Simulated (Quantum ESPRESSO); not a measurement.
# TiCl2: workfunction calculation (part 1 of 3)

System: TiCl2 (slab, 6 atoms in the cell).
Method: Kohn-Sham DFT of a periodic cell, PBE with D3, GBRV 1.5 PBE, no spin polarisation (Quantum ESPRESSO 7.5).

The structure derives from an entry of the Crystallography Open Database.

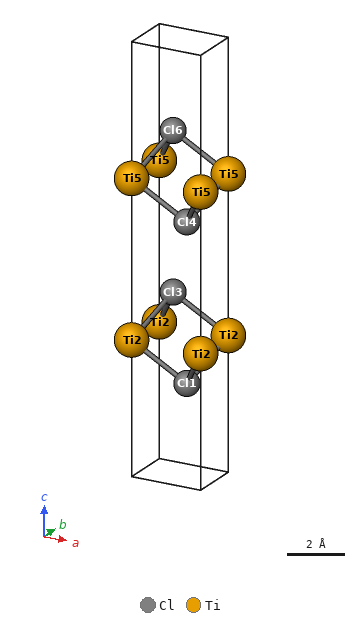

The structure as given in the input (ball-and-stick view of the cell of the calculation, with the vacuum cut short, seen slightly off an axis; atoms are numbered from 1 in the order of the input). An atom can appear more than once, as a periodic image. Near neighbours in the periodic cell (some may lie outside the picture): Cl has 3 Ti at 2.53 Å; Ti has 6 Cl at 2.53 Å.

**Input**
```
&CONTROL
  calculation = 'scf'
  prefix = 'pwscf'
  outdir = './tmp'
  pseudo_dir = './pseudo'
  tprnfor = .true.
  disk_io = 'low'
  verbosity = 'high'
/
&SYSTEM
  ibrav = 0
  celldm(1) = 8
  nat = 6
  ntyp = 2
  ecutwfc = 40
  ecutrho = 200
  nbnd = 36
  occupations = 'tetrahedra'
  vdw_corr = 'grimme-d3'
  dftd3_version = 3
/
&ELECTRONS
  conv_thr = 6d-09
  electron_maxstep = 150
  mixing_beta = 0.3
  mixing_mode = 'local-TF'
  tqr = .true.
/
ATOMIC_SPECIES
Cl    35.4500 cl_pbe_v1.4.uspp.F.UPF
Ti    47.8670 ti_pbe_v1.4.uspp.F.UPF
CELL_PARAMETERS alat
  0.8411647030160  -0.0000000000000   0.0000000000000
 -0.4205823515041   0.7284700015764   0.0000000000000
  0.0000000000000   0.0000000000000   5.6248879178314
ATOMIC_POSITIONS crystal
Cl     0.6666666667    0.3333333334    0.3149606299
Ti     0.0000000000    0.0000000000    0.3766404199
Cl     0.3333333333    0.6666666666    0.4383202100
Cl     0.6666666667    0.3333333334    0.5616797900
Ti     0.0000000000    0.0000000000    0.6233595801
Cl     0.3333333333    0.6666666666    0.6850393701
K_POINTS automatic
9 9 1 0 0 0
```

**File pp_density.in**
```
&INPUTPP
  prefix = 'pwscf'
  outdir = './tmp'
  filplot = 'density.dat'
  plot_num = 0
/
&PLOT
  nfile = 1
  filepp(1) = 'density.dat'
  iflag = 3
  output_format = 6
  fileout = 'density.cube'
/
```

**File pp_potential.in**
```
&INPUTPP
  prefix = 'pwscf'
  outdir = './tmp'
  filplot = 'potential.dat'
  plot_num = 11
/
&PLOT
  nfile = 1
  filepp(1) = 'potential.dat'
  iflag = 3
  output_format = 6
  fileout = 'potential.cube'
/
```

Launched with:
```bash
OMP_NUM_THREADS=1 mpirun -n 2 pw.x -nk 2 -in pw.in > pw.out
OMP_NUM_THREADS=1 mpirun -n 1 pp.x -in pp_density.in > pp_density.out
OMP_NUM_THREADS=1 mpirun -n 1 pp.x -in pp_potential.in > pp_potential.out
```

**Output**
```
This program is part of the open-source Quantum ESPRESSO suite
     for quantum simulation of materials; please cite
         "P. Giannozzi et al., J. Phys.:Condens. Matter 21 395502 (2009);
         "P. Giannozzi et al., J. Phys.:Condens. Matter 29 465901 (2017);
         "P. Giannozzi et al., J. Chem. Phys. 152 154105 (2020);
          URL
     in publications or presentations arising from this work. More details at

     Message from routine iosys:
     BEWARE:  force calculation with tetrahedra (not recommanded)
     Message from routine setup:
     using ibrav=0 with symmetry is DISCOURAGED, use correct ibrav instead

     K-points division:     npool     =       2
     Subspace diagonalization in iterative solution of the eigenvalue problem:
     a serial algorithm will be used

     G-vector sticks info
     --------------------
     sticks:   dense  smooth     PW     G-vecs:    dense   smooth      PW
     Sum         637     499    151                84119    60475   10077

     Using Slab Decomposition

     bravais-lattice index     =            0
     lattice parameter (alat)  =       8.0000  a.u.
     unit-cell volume          =    1764.7230 (a.u.)^3
     number of atoms/cell      =            6
     number of atomic types    =            2
     number of electrons       =        52.00
     number of Kohn-Sham states=           36
     kinetic-energy cutoff     =      40.0000  Ry
     charge density cutoff     =     200.0000  Ry
     scf convergence threshold =      6.0E-09
     mixing beta               =       0.3000
     number of iterations used =            8  local-TF  mixing
     Exchange-correlation=  SLA  PW   PBX  PBC
                           (   1   4   3   4   0   0   0)

     celldm(1)=   8.000000  celldm(2)=   0.000000  celldm(3)=   0.000000
     celldm(4)=   0.000000  celldm(5)=   0.000000  celldm(6)=   0.000000

     crystal axes: (cart. coord. in units of alat)
               a(1) = (   0.841165  -0.000000   0.000000 )
               a(2) = (  -0.420582   0.728470   0.000000 )
               a(3) = (   0.000000   0.000000   5.624888 )

     reciprocal axes: (cart. coord. in units 2 pi/alat)
               b(1) = (  1.188828  0.686370 -0.000000 )
               b(2) = (  0.000000  1.372740 -0.000000 )
               b(3) = ( -0.000000 -0.000000  0.177781 )

     PseudoPot. # 1 for Cl read from file:
     cl_pbe_v1.4.uspp.F.UPF
     Pseudo is Ultrasoft + core correction, Zval =  7.0
     Generated by new atomic code, or converted to UPF format
     Using radial grid of  909 points,  6 beta functions with:
                l(1) =   0
                l(2) =   0
                l(3) =   1
                l(4) =   1
                l(5) =   2
                l(6) =   2
     Q(r) pseudized with  8 coefficients,  rinner =    1.300   1.300   1.300
                                                       1.300   1.300

     PseudoPot. # 2 for Ti read from file:
     ti_pbe_v1.4.uspp.F.UPF
     Pseudo is Ultrasoft + core correction, Zval = 12.0
     Generated by new atomic code, or converted to UPF format
     Using radial grid of  851 points,  6 beta functions with:
                l(1) =   0
                l(2) =   0
                l(3) =   1
                l(4) =   1
                l(5) =   2
                l(6) =   2
     Q(r) pseudized with  6 coefficients,  rinner =    1.000   1.000   1.000
                                                       1.000   1.000

     atomic species   valence    mass     pseudopotential
     Cl                7.00    35.45000     Cl( 1.00)
     Ti               12.00    47.86700     Ti( 1.00)

     12 Sym. Ops., with inversion, found

                                    s                        frac. trans.

      isym =  1     identity

 cryst.   s( 1) = (     1          0          0      )
                  (     0          1          0      )
                  (     0          0          1      )

 cart.    s( 1) = (  1.0000000  0.0000000  0.0000000 )
                  (  0.0000000  1.0000000  0.0000000 )
                  (  0.0000000  0.0000000  1.0000000 )

      isym =  2     180 deg rotation - cart. axis [1,0,0]

 cryst.   s( 2) = (     1          0          0      )
                  (    -1         -1          0      )
                  (     0          0         -1      )

 cart.    s( 2) = (  1.0000000 -0.0000000  0.0000000 )
                  (  0.0000000 -1.0000000  0.0000000 )
                  (  0.0000000  0.0000000 -1.0000000 )

      isym =  3     120 deg rotation - cryst. axis [0,0,1]

 cryst.   s( 3) = (     0          1          0      )
                  (    -1         -1          0      )
                  (     0          0          1      )

 cart.    s( 3) = ( -0.5000000 -0.8660254  0.0000000 )
                  (  0.8660254 -0.5000000  0.0000000 )
                  (  0.0000000  0.0000000  1.0000000 )

      isym =  4     120 deg rotation - cryst. axis [0,0,-1]

 cryst.   s( 4) = (    -1         -1          0      )
                  (     1          0          0      )
                  (     0          0          1      )

 cart.    s( 4) = ( -0.5000000  0.8660254  0.0000000 )
                  ( -0.8660254 -0.5000000  0.0000000 )
                  (  0.0000000  0.0000000  1.0000000 )

      isym =  5     180 deg rotation - cryst. axis [0,1,0]

 cryst.   s( 5) = (    -1         -1          0      )
                  (     0          1          0      )
                  (     0          0         -1      )

 cart.    s( 5) = ( -0.5000000 -0.8660254  0.0000000 )
                  ( -0.8660254  0.5000000  0.0000000 )
                  (  0.0000000  0.0000000 -1.0000000 )

      isym =  6     180 deg rotation - cryst. axis [1,1,0]

 cryst.   s( 6) = (     0          1          0      )
                  (     1          0          0      )
                  (     0          0         -1      )

 cart.    s( 6) = ( -0.5000000  0.8660254  0.0000000 )
                  (  0.8660254  0.5000000  0.0000000 )
                  (  0.0000000  0.0000000 -1.0000000 )

      isym =  7     inversion

 cryst.   s( 7) = (    -1          0          0      )
                  (     0         -1          0      )
                  (     0          0         -1      )

 cart.    s( 7) = ( -1.0000000 -0.0000000  0.0000000 )
                  (  0.0000000 -1.0000000  0.0000000 )
                  (  0.0000000  0.0000000 -1.0000000 )

      isym =  8     inv. 180 deg rotation - cart. axis [1,0,0]

 cryst.   s( 8) = (    -1          0          0      )
                  (     1          1          0      )
                  (     0          0          1      )

 cart.    s( 8) = ( -1.0000000  0.0000000  0.0000000 )
                  (  0.0000000  1.0000000  0.0000000 )
                  (  0.0000000  0.0000000  1.0000000 )

      isym =  9     inv. 120 deg rotation - cryst. axis [0,0,1]

 cryst.   s( 9) = (     0         -1          0      )
                  (     1          1          0      )
                  (     0          0         -1      )

 cart.    s( 9) = (  0.5000000  0.8660254  0.0000000 )
                  ( -0.8660254  0.5000000  0.0000000 )
                  (  0.0000000  0.0000000 -1.0000000 )

      isym = 10     inv. 120 deg rotation - cryst. axis [0,0,-1]

 cryst.   s(10) = (     1          1          0      )
                  (    -1          0          0      )
                  (     0          0         -1      )

 cart.    s(10) = (  0.5000000 -0.8660254  0.0000000 )
                  (  0.8660254  0.5000000  0.0000000 )
                  (  0.0000000  0.0000000 -1.0000000 )

      isym = 11     inv. 180 deg rotation - cryst. axis [0,1,0]

 cryst.   s(11) = (     1          1          0      )
                  (     0         -1          0      )
                  (     0          0          1      )

 cart.    s(11) = (  0.5000000  0.8660254  0.0000000 )
                  (  0.8660254 -0.5000000  0.0000000 )
                  (  0.0000000  0.0000000  1.0000000 )

      isym = 12     inv. 180 deg rotation - cryst. axis [1,1,0]

 cryst.   s(12) = (     0         -1          0      )
                  (    -1          0          0      )
                  (     0          0          1      )

 cart.    s(12) = (  0.5000000 -0.8660254  0.0000000 )
                  ( -0.8660254 -0.5000000  0.0000000 )
                  (  0.0000000  0.0000000  1.0000000 )

   Cartesian axes

     site n.     atom                  positions (alat units)
         1        Cl     tau(   1) = (   0.4205824   0.2428233   1.7716182  )
         2        Ti     tau(   2) = (   0.0000000   0.0000000   2.1185601  )
         3        Cl     tau(   3) = (   0.0000000   0.4856467   2.4655021  )
         4        Cl     tau(   4) = (   0.4205824   0.2428233   3.1593859  )
         5        Ti     tau(   5) = (   0.0000000   0.0000000   3.5063278  )
         6        Cl     tau(   6) = (   0.0000000   0.4856467   3.8532697  )

     --------------------------------------------
     DFT-D3 Dispersion Correction (3-body terms):
     --------------------------------------------
       Reference C6 values for interpolation:

         atom   Coordination number   C6
         Cl         0.000           184.69
         Cl         0.997           180.80
         Ti         0.000          2723.84
         Ti         1.830           604.00
         Ti         3.868           643.18

       Values used:

         atom   Coordination number  R0_AB[au]  C6      C8
         Cl         2.967            2.933    180.80   7543.49
         Ti         6.868            3.557    643.18  76289.64
         Cl         3.020            2.933    180.80   7543.49
         Cl         3.020            2.933    180.80   7543.49
         Ti         6.868            3.557    643.18  76289.64
         Cl         2.967            2.933    180.80   7543.49

         Molecular C6 ( Ry / a.u.^6 ) =     10721.33

   Crystallographic axes

     site n.     atom                  positions (cryst. coord.)
         1        Cl     tau(   1) = (  0.6666667  0.3333333  0.3149606  )
         2        Ti     tau(   2) = (  0.0000000  0.0000000  0.3766404  )
         3        Cl     tau(   3) = (  0.3333333  0.6666667  0.4383202  )
         4        Cl     tau(   4) = (  0.6666667  0.3333333  0.5616798  )
         5        Ti     tau(   5) = (  0.0000000  0.0000000  0.6233596  )
         6        Cl     tau(   6) = (  0.3333333  0.6666667  0.6850394  )

     number of k points=    12 (tetrahedron method)
                       cart. coord. in units 2pi/alat
        k(    1) = (   0.0000000   0.0000000   0.0000000), wk =   0.0246914
        k(    2) = (   0.0000000   0.1525267   0.0000000), wk =   0.1481481
        k(    3) = (   0.0000000   0.3050534   0.0000000), wk =   0.1481481
        k(    4) = (   0.0000000   0.4575800   0.0000000), wk =   0.1481481
        k(    5) = (   0.0000000   0.6101067   0.0000000), wk =   0.1481481
        k(    6) = (   0.1320920   0.2287900   0.0000000), wk =   0.1481481
        k(    7) = (   0.1320920   0.3813167   0.0000000), wk =   0.2962963
        k(    8) = (   0.1320920   0.5338434   0.0000000), wk =   0.2962963
        k(    9) = (   0.1320920   0.6863701   0.0000000), wk =   0.1481481
        k(   10) = (   0.2641840   0.4575800   0.0000000), wk =   0.1481481
        k(   11) = (   0.2641840   0.6101067   0.0000000), wk =   0.2962963
        k(   12) = (   0.3962759   0.6863701   0.0000000), wk =   0.0493827

                       cryst. coord.
        k(    1) = (   0.0000000   0.0000000   0.0000000), wk =   0.0246914
        k(    2) = (   0.0000000   0.1111111   0.0000000), wk =   0.1481481
        k(    3) = (   0.0000000   0.2222222   0.0000000), wk =   0.1481481
        k(    4) = (   0.0000000   0.3333333   0.0000000), wk =   0.1481481
        k(    5) = (   0.0000000   0.4444444   0.0000000), wk =   0.1481481
        k(    6) = (   0.1111111   0.1111111   0.0000000), wk =   0.1481481
        k(    7) = (   0.1111111   0.2222222   0.0000000), wk =   0.2962963
        k(    8) = (   0.1111111   0.3333333   0.0000000), wk =   0.2962963
        k(    9) = (   0.1111111   0.4444444   0.0000000), wk =   0.1481481
        k(   10) = (   0.2222222   0.2222222   0.0000000), wk =   0.1481481
        k(   11) = (   0.2222222   0.3333333   0.0000000), wk =   0.2962963
        k(   12) = (   0.3333333   0.3333333   0.0000000), wk =   0.0493827

     Dense  grid:    84119 G-vectors     FFT dimensions: (  32,  32, 216)

     Smooth grid:    60475 G-vectors     FFT dimensions: (  27,  27, 192)
     Real space treatment of Q(r)

     Check: negative core charge=   -0.000002

     Initializing real-space augmentation for DENSE grid
     Message from routine real_space_q:
     integrated real space q too different from target q
     Largest difference:   0.000462 for atom type # 2

     Initial potential from superposition of free atoms

     starting charge      49.9999, renormalised to      52.0000

     negative rho (up, down):  6.952E-02 0.000E+00
     Starting wfcs are   36 randomized atomic wfcs

     Self-consistent Calculation

     iteration #  1     ecut=    40.00 Ry     beta= 0.30
     Davidson diagonalization with overlap

---- Real-time Memory Report at c_bands before calling an iterative solver
           142 MiB given to the printing process from OS
           105 MiB allocation reported by mallinfo(arena+hblkhd)
------------------
     ethr =  1.00E-02,  avg # of iterations =  3.2

     negative rho (up, down):  6.373E-02 0.000E+00
```

Run time: the Quantum ESPRESSO run behind this took 80 s of wall time on 2 MPI ranks of Intel Xeon Platinum 8124M (Skylake/Cascade Lake). The host was shared with other jobs, which can slow a run.
